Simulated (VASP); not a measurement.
# HoBi: which moments are parallel?

HoBi (space group Fm3̄m, No. 225). Collinear spins, PBE+U in VASP. Arrows show the moments; their direction in space is only a way to draw them. Other atoms are drawn small. Thin lines mark a cell that repeats in the calculation.

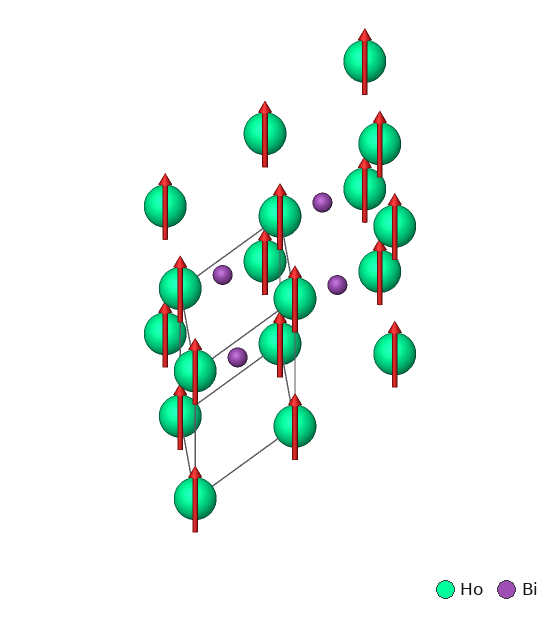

The Ho atoms carry 3.74 μB each, as VASP attributes them to the atoms. The cell that ran holds one such atom, so the moments of all Ho atoms are parallel by construction. One run doesn't tell whether another order has a lower energy.

Run time: 68 s on 4 MPI ranks of Intel Xeon 6975P-C (Granite Rapids), shared host (VASP, SCF, PBE+U, spin-polarised, HoBi, 2 atoms, k-mesh 10×10×10, cutoff 420 eV).
